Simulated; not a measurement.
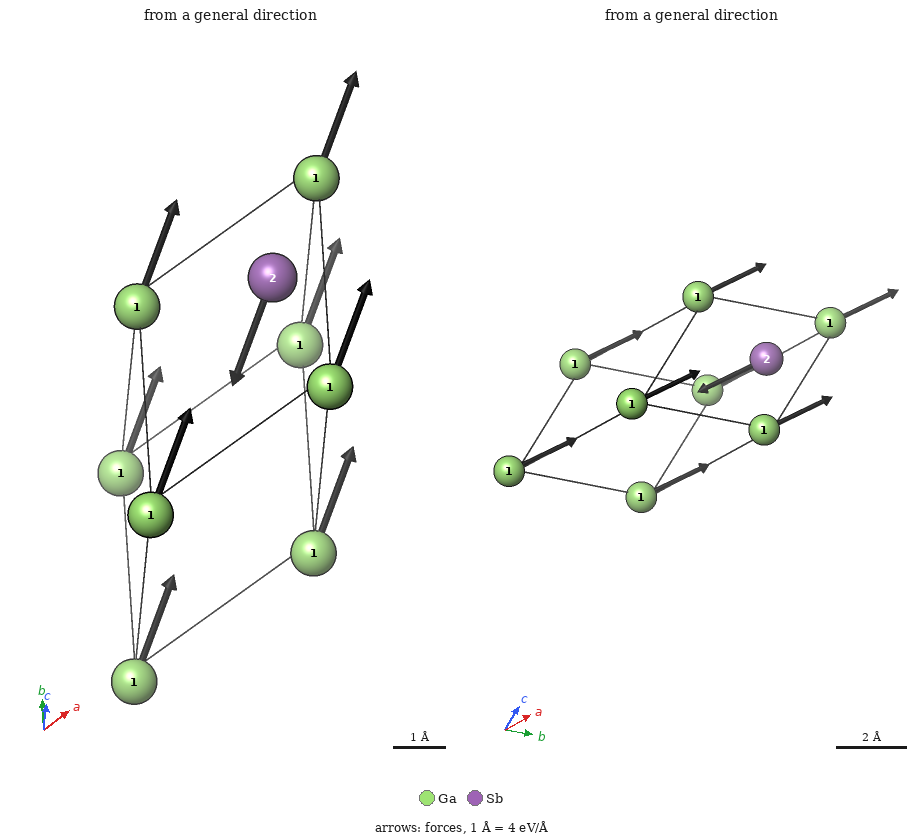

View from two general directions, drawn as a spheres-only model. The lines enclose the simulation cell; boundary atoms appear with their images. The arrows are the computed forces on the atoms.

System: GaSb. The calculation used DFT PBEsol, scalar-relativistic, plane waves, PAW, with E_cut = 420 eV, a 10×10×10 k-point mesh, Gaussian smearing of 0.15 eV, no spin polarisation.

Is the structure at a minimum of the energy?

No. The atoms still feel forces of up to about 7.4 eV/Å, far above a usual threshold of 0.01 to 0.03 eV/Å.

Where is the maximum force, and how large is it?

Ga1 and Sb2, about 7.4 eV/Å.

Provenance: a structure as deposited in the Crystallography Open Database. The cell was then strained or its atoms displaced on purpose. The program was used for an electronic-structure calculation on it.

Timing: the PBEsol single point behind this (2 atoms in its input) needed 21 s of wall time on 2 threads of Arm Neoverse V2, with a peak memory of 0.76 GiB. The host was shared with other jobs. The program was a development build.
